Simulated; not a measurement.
# Charge state 0 of As_Cl in ThCl4 (I4_1/amd), part 2 of 2

One charge state (0) of a substitutional impurity in ThCl4 (I4_1/amd), run in a cell of 40 host atoms with 1 Cl taken out and 1 As put in.

Plane-wave PAW DFT, PBEsol; relaxation and single points of a defect supercell.

So far: The starting structure; Relaxation, PBEsol.

### 2. Relaxation, PBEsol (continued)

Level of this step: plane-wave PAW DFT, PBEsol; relaxation of all atoms of a defect supercell.

The steps of the relaxation:

```
step  energy less that of the first step (eV)  largest force component (eV/Å)
   1                                   0.0000                          1.1103
   2                                  -0.4717                          0.9571
   3                                  -0.9463                          1.2093
   4                                  -1.2551                          0.4218
   5                                  -1.3046                          0.4219
   6                                  -1.3223                          0.2853
   7                                  -1.3394                          0.0466
   8                                  -1.3411                          0.0335
   9                                  -1.3435                          0.0235
  10                                  -1.3491                          0.0659
  11                                  -1.3506                          0.0763
  12                                  -1.3525                          0.0256
  13                                  -1.3535                          0.0074
  14                                  -1.3536                          0.0116
```

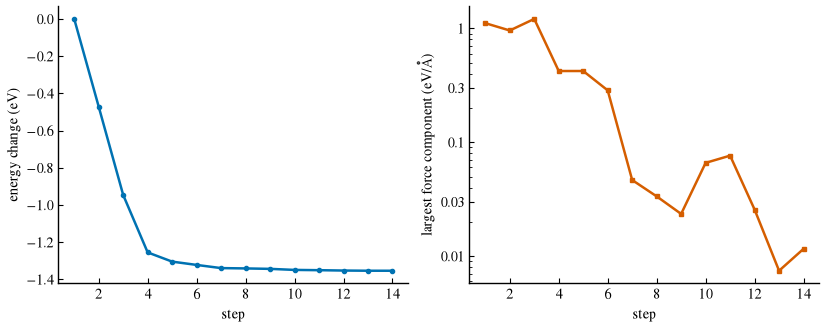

Energy and largest force along the relaxation.

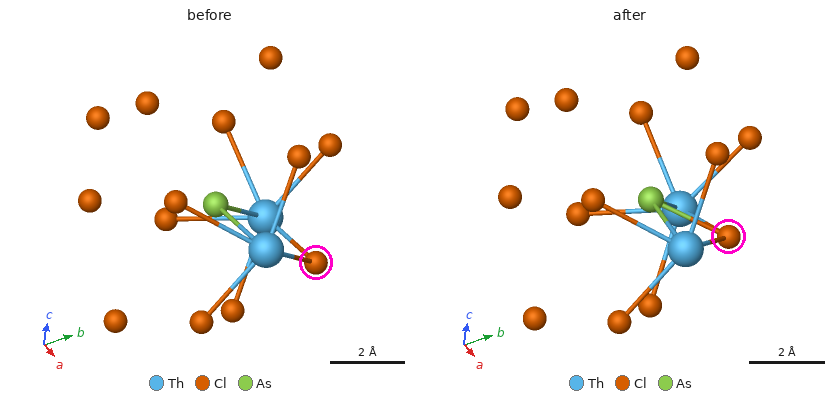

Before and after: the atoms that start within 5 Å of the centre. Cl24, which moves most, is ringed if it is among them. Bonds to atoms that aren't drawn are left out.

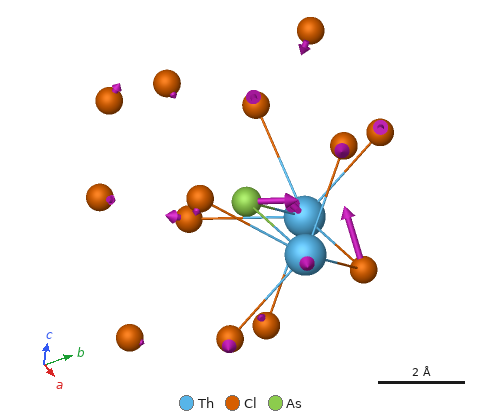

Displacements in the relaxation from the typed sites near the centre, exaggerated, the mean shift taken out; the longest in the cell stands for 0.62 Å. Bonds to atoms that aren't drawn are left out.

The atoms that moved most (Å, from the sites as typed, ahead of the random displacement, the mean shift of all atoms taken out):

```
atom      dx      dy      dz  length
Cl24   0.416   0.075  -0.455   0.621
As11   0.259  -0.038   0.389   0.469
Cl39   0.017   0.432   0.152   0.458
Cl34  -0.294  -0.195  -0.065   0.359
Cl17  -0.033  -0.350   0.036   0.354
 Th7  -0.011  -0.226  -0.240   0.330
Cl18   0.001  -0.299  -0.124   0.324
Cl25  -0.233   0.171   0.023   0.290
```

The relaxed structure:

```xyz
40
Lattice="0.0000 8.4476 7.4971 8.4476 0.0000 7.4971 8.4476 8.4476 0.0000" Properties=species:S:1:pos:R:3 pbc="T T T"
Th   12.6726    8.4516    5.5979
Th    8.4136    4.2184    9.4087
Th    4.1909    8.4574    5.6317
Th    8.4192   12.8974    9.5016
Th   -0.0257    0.0328   -0.0264
Th    4.1927    4.2399    3.7834
Th    8.4309    8.2262    7.2573
Th   12.6597   12.7005   11.2893
Cl    8.5795    2.6487    6.9748
Cl    4.1675    6.9166    3.2352
As    8.7011   11.0714    7.3383
Cl   12.9142   15.3589   10.7212
Cl   10.0342    8.2229    4.9200
Cl    5.7619    4.0566    8.8722
Cl    9.9815    8.4555   12.5486
Cl    5.7422   12.8747    8.9232
Cl    6.8414    3.8782    4.3331
Cl   11.0993    8.1534    7.9215
Cl   15.3367   12.5799   11.8464
Cl    2.6308    8.3384    8.0415
Cl   12.7540    5.7839    6.1712
Cl    8.5618   10.0458    2.4326
Cl    4.3539    5.7808    6.1728
Cl    8.8579   10.0945    9.4647
Cl    8.2087    7.0568    2.4457
Cl   12.4904   11.0890    6.1947
Cl    8.4218    6.9009    9.8266
Cl    4.2260   11.0955    6.2201
Cl   14.2145    8.5785    8.0235
Cl    1.5290    4.2272    4.3598
Cl    5.8006    8.4071    7.9798
Cl   10.0029   12.6748   11.8949
Cl    4.1446    1.5966    3.1810
Cl    8.1475    5.6009    6.8840
Cl   12.5004   10.0540   10.7092
Cl    8.3727   14.2662    6.9772
Cl   11.0590    4.3179    8.8586
Cl    6.8331    8.6081    4.9650
Cl   11.1154   13.1086    8.9750
Cl    6.8917    8.5865   12.5455
```

The largest force component ends at 0.0116 eV/Å, within the tolerance of 0.02 eV/Å. The energy fell by 1.35 eV, counted from the randomly displaced start.

Neighbours of As11 at the end:

```
atom  distance (Å)
Cl24         2.345
 Th4         2.845
 Th7         2.859
Cl36         3.232
Cl39         3.558
Cl30         3.615
Cl19         3.807
Cl16         3.810
Cl18         3.822
```

Among the atoms that came to bonding distance: Cl24–As11 2.35 Å (from 3.16).

### 3. Single point

This run also reports how far each state near the gap is spread.

q0.point/input.yaml

```yaml
crystal:
  checkpoint: "../q0.relax.run"
  host: checkpoint
basis:
  ecutwfc: 420
  xc_grid: 2
hamiltonian:
  xc: pbesol
kpoints:
  mp_grid: { grid: [1, 1, 1], shift: [0.25, 0.25, 0.25] }
scf:
  occupations: { method: fixed }
  max_iter: 60
output:
  forces: true
  eigenvalues: true
  charged_corrections:
    epsilon: [4.06, 4.06, 3.65]
    static_epsilon: [11.69, 11.69, 6.61]
    defect_position: [0.620679, 0.30619, 0.69381]
  eigenstates: { localisation: true }
  populations: true
  bader: true
  band_densities: [{ bands: [v1, v1] }, { bands: [c1, c1] }]
  write_density: true
  write_potential: true
  volumetric_format: npy
checkpoint:
  read: "../q0.relax.run"
  write: "../q0.point.run"
  compress: false
  write_wavefunctions: false
  write_every: 100000
```

The run is started by

```bash
$ dft run input.yaml --threads 4 --pin off --max-ram 7536MiB --backend cpu --events-out ev --progress --plain --runs-dir out
```

Numbers of over 12 decimals in the logs are rounded to 6 here.

Output:

```text
[...]
crystal.checkpoint: the structure is that of <dir>, a `relax` run, at its step 14: its result, under pbesol at a charge of 0 e; 40 atoms read, 0 with a starting moment; crystal.structure_sha256 for this input is
Th: projections on atomic orbitals take those of the free atom [Xe 4f14 5d10] 5f0 6s2 6p6 6d2 7s2, of charge +0.00 (hamiltonian.pseudopotentials.projection_atoms); [...]
[...]
Crystal: 40 atoms, lattice volume = 1070.020 Å³
Basis set: ecut = 420 eV, 20853 PW (Γ), exchange–correlation on 160×160×160 points (8 copies of the dense FFT grid, shifted against one another)
Bands: 204, of which v1, the nominal top of the filled ones, is band 164 counted from 1 (163 counted from 0)
Symmetry: 1 space group operations
[...]
k-points: 1
[...]
Stability of the state it starts from, as read at its close in the unpolarized treatment: not read negative (Ritz values of 1 − χ₀K, real part plus size of imaginary part, from 1.0 to 1.7, by its mixing steps under no symmetry)
[...]
SCF iter   1: F=—  HF=-142229.449577 eV  |F-HF|=—  |Δ(HF+E_count)|=         —  Δρ=1.47e-6  dr2=4.73e-8  ethr=4.57e-11  ⟨swp⟩=3.0  Hψ=506  notcnv=0
[...]
SCF iter   2: F=-142229.449577 eV  HF=-142229.449577 eV  |F-HF|=1.73e-8  |Δ(HF+E_count)|=   1.42e-8  Δρ=8.75e-7  dr2=1.78e-8  ethr=1.44e-11  ⟨swp⟩=11.0  Hψ=1243  notcnv=0
SCF 1 converged in 2 iterations: F = -142229.449577 eV  dr2 = 1.78e-8
[...]
SCF converged after 2 iterations
Free energy (F): -142229.449577 eV
[...]
Internal energy: -142229.449577 eV  (E = F + TS)
E sigma→0 (E₀):  -142229.449577 eV
Fermi energy:    6.308631 eV
[...]
--- Forces (eV/Å), atoms counted from 1 ---
  atom   1  Th     0.00550151     0.00347066     0.00347181
  atom   2  Th    -0.00182193    -0.00222892     0.00215828
  [... 1 atom left out ...]
  atom   4  Th    -0.00107949    -0.00967252     0.00303170
  [... 2 atoms left out ...]
  atom   7  Th     0.00285554     0.01163977     0.00699293
  [... 3 atoms left out ...]
  atom  11  As    -0.00042688     0.00143809    -0.00927572
  [... 1 atom left out ...]
  atom  13  Cl    -0.00017652     0.00002449     0.00032408
  [... 2 atoms left out ...]
  atom  16  Cl    -0.00038108     0.00366389     0.00425436
  [... 2 atoms left out ...]
  atom  19  Cl    -0.00024405    -0.00129700     0.00068285
  [... 4 atoms left out ...]
  atom  24  Cl    -0.00026918    -0.00046003     0.00269838
  [... 5 atoms left out ...]
  atom  30  Cl     0.00232465    -0.00213237    -0.00034104
  [... 5 atoms left out ...]
  atom  36  Cl     0.00263940    -0.00098679     0.00074699
  [... 1 atom left out ...]
  atom  38  Cl    -0.00262900    -0.00022618    -0.00180939
  [... 2 atoms left out ...]
  max |Σ_I F_I| component: 2.18e-5 eV/Å
--- Band table (eV) ---
[...]
--- Löwdin populations: 40 sites ---
  site symbol       q [e]
     0     Th     11.2367
     1     Th     11.2371
  [... 1 atom left out ...]
     3     Th     11.3593
  [... 2 atoms left out ...]
     6     Th     11.3535
  [... 3 atoms left out ...]
    10     As     15.0243
  [... 1 atom left out ...]
    12     Cl      7.1609
  [... 2 atoms left out ...]
    15     Cl      7.1536
  [... 2 atoms left out ...]
    18     Cl      7.1754
  [... 4 atoms left out ...]
    23     Cl      6.9982
  [... 5 atoms left out ...]
    29     Cl      7.1735
  [... 5 atoms left out ...]
    35     Cl      7.1466
  [... 1 atom left out ...]
    37     Cl      7.1478
  [... 2 atoms left out ...]
  spilling = 0.003266 (of n_electrons = 328.000000)
--- Bader charges: 40 sites ---
  site symbol  charge [e]  shift [e]
     0     Th      2.4939     0.0000
     1     Th      2.4893     0.0000
  [... 1 atom left out ...]
     3     Th      2.3446     0.0000
  [... 2 atoms left out ...]
     6     Th      2.3498     0.0000
  [... 3 atoms left out ...]
    10     As     -0.3089     0.0004
  [... 1 atom left out ...]
    12     Cl     -0.6346     0.0000
  [... 2 atoms left out ...]
    15     Cl     -0.6303     0.0000
  [... 2 atoms left out ...]
    18     Cl     -0.6341     0.0000
  [... 4 atoms left out ...]
    23     Cl     -0.5253     0.0004
  [... 5 atoms left out ...]
    29     Cl     -0.6339     0.0000
  [... 5 atoms left out ...]
    35     Cl     -0.6307     0.0000
  [... 1 atom left out ...]
    37     Cl     -0.6305     0.0000
  [... 2 atoms left out ...]
  estimated error of the sums over rays = 5.5e-4 e
--- Band densities, each state counted as filled ---
  window                                       electrons  max residual (eV)  cut levels
  bands: [v1, v1]                               2.000000             1.3e-9           0
  bands: [c1, c1]                               2.000000             6.2e-5           0
```

It took 60 s on 4 threads of Arm Neoverse V2, shared host; peak memory 1.5 GiB; 4 min of CPU time.

States next to the filling edge at the first k-point, on the run's own zero (eigenstates.tsv). The participation number counts the atoms that a state is spread over, of 40; bands count from 0.

```
spin  band  energy (eV)  occupation  participation  largest share on  share
both   158        3.865        2.00           23.3              Cl12   0.09
both   159        3.888        2.00           18.0              Cl10   0.14
both   160        3.932        2.00           19.5              Cl39   0.10
both   161        4.123        2.00           26.7               Cl9   0.06
both   162        5.322        2.00            3.0              As11   0.55
both   163        6.309        2.00            2.5              As11   0.62
both   164        7.684        0.00            4.8              As11   0.37
both   165        8.070        0.00            8.5               Th6   0.19
both   166        8.073        0.00            8.1               Th2   0.17
both   167        8.090        0.00            8.6               Th5   0.18
both   168        8.102        0.00            8.5               Th3   0.18
```

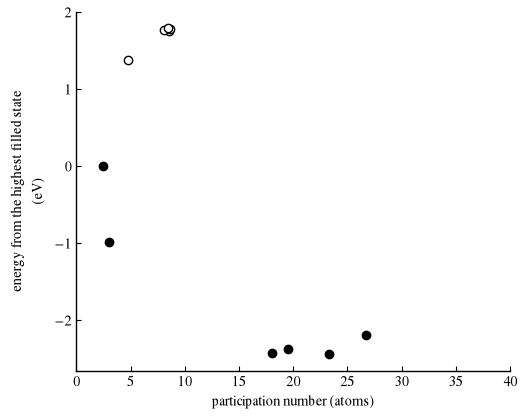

States next to the filling edge at the first k-point: energy against spread. Filled marks are occupied, open marks empty.

Under PBEsol at one point at (¼, ¼, ¼), the highest filled state is spread over 2 of 40 atoms, and the lowest empty one, 1.38 eV above it, is spread over 5 of 40 atoms.

Löwdin populations of the atoms near the centre, and their excess over far atoms of the same element, which can also hold differences between inequivalent host sites (the log counts sites from 0):

```
atom  distance from the centre (Å)  electrons  excess
As11                          0.47     15.024       -
Cl24                          2.74      6.998  -0.160
 Th7                          2.89     11.353   0.114
 Th4                          3.12     11.359   0.120
Cl36                          3.16      7.147  -0.012
Cl19                          3.37      7.175   0.017
Cl30                          3.39      7.173   0.015
Cl38                          3.57      7.148  -0.011
```

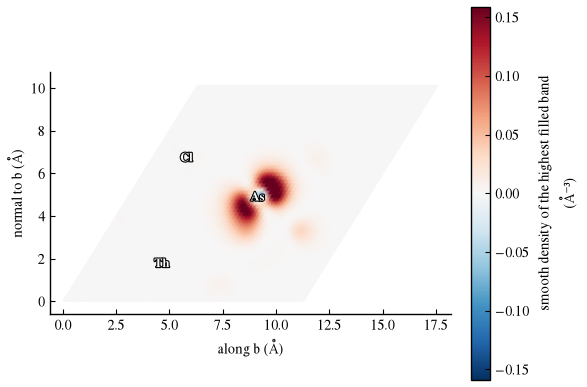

Smooth density of the highest filled band in the bc plane at fractional x = 0.621, through the centre, with atoms of Th and As and Cl within 0.45 Å of it.

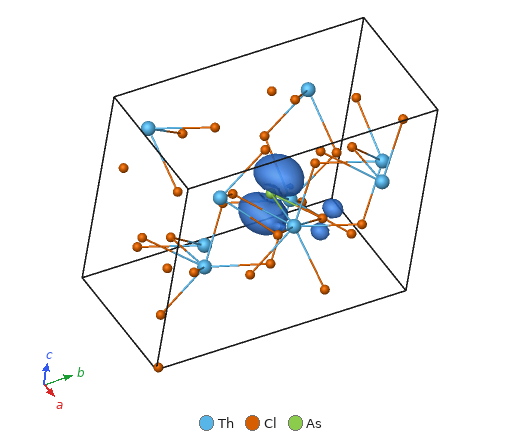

Surfaces of smooth density of the highest filled band = ±0.046 Å⁻³, which hold about 50 % of the integral of its size. The two colours are the two signs. Bonds to atoms that aren't drawn are left out.

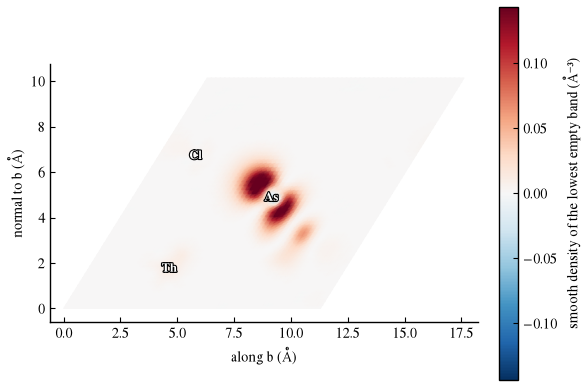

Smooth density of the lowest empty band in the bc plane at fractional x = 0.621, through the centre, with atoms of Th and As and Cl within 0.45 Å of it.

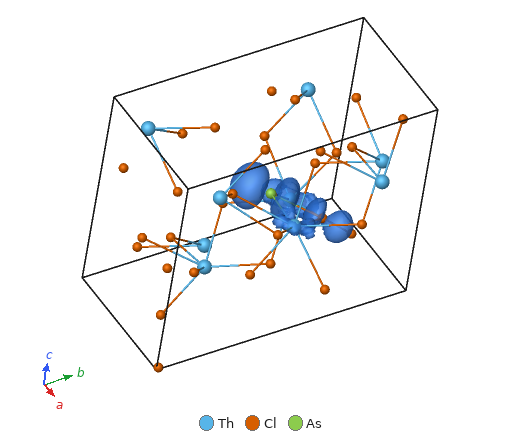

Surfaces of smooth density of the lowest empty band = ±0.043 Å⁻³, which hold about 50 % of the integral of its size. The two colours are the two signs. Bonds to atoms that aren't drawn are left out.

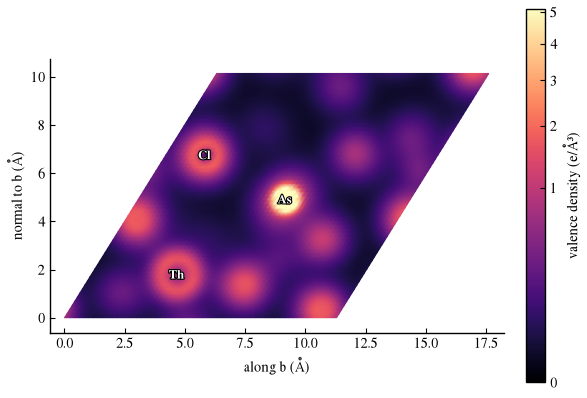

Valence density in the bc plane at fractional x = 0.621, through the centre, with atoms of Th and As and Cl within 0.45 Å of it. It is the smooth field of the valence electrons, not physical close to the nuclei. The colour scale is stretched toward low values.

### 4. What came out

```yaml
charge: 0
total_moment: none, the run has no spin polarisation
energy_gained_in_the_first_finished_relaxation_of_this_state_as_set_up: 1.35 eV, from the randomly displaced start
largest_displacement_from_the_ideal_sites: 0.62 Å
neighbours_of_as11: Cl 2.35, Th 2.84, Th 2.86, Cl 3.23, Cl 3.56, Cl 3.62 Å
move_of_as11_off_its_site: 0.47 Å
highest_filled_state_at_the_first_k_point: spread over 2 of 40 atoms
lowest_empty_state_at_the_first_k_point: 1.38 eV above it, spread over 5 of 40 atoms
```

What this shows: At charge 0 the cell relaxes by 1.35 eV from its start (a figure that depends in part on that start) in its first finished relaxation; after the last one (PBEsol) atoms stand up to 0.62 Å from the ideal sites; at the first k-point the highest filled state is spread over 2 of 40 atoms and the lowest empty one lies 1.38 eV above it. The energy fell by 1.354 eV from the randomly displaced start; against the sites as typed, Cl24 ends farthest off, by 0.62 Å, once the mean shift is taken out. Atoms in the farther half of the cell moved by 0.11 Å (median): the host may distort by itself, the coarse k-points may move its atoms, or the cell is too small for the defect's strain, so these moves and energies may not be those of an isolated defect. Keep in mind: one k-point off the zone centre stands for the whole zone; PBEsol makes the gap too small and tends to spread out bound carriers; spin–orbit coupling, which can matter with heavy atoms, is left out.

[Logs are printed without paths, hosts, clocks, repeated set-up lines and the standing remarks that a program may print on its own settings, such as how far it seeks lower states.]

[Hosts, paths, dates, database ids (printed as entryN), source tags and the programs' standing remarks are cut or masked in the printed files.]

[A defect's name tells the site on which it was built; relaxed atoms can leave that site.]

[For some hosts the program warned that the k-mesh of the response run may be too coarse for force constants and the static dielectric constant; such warnings are not shown here.]
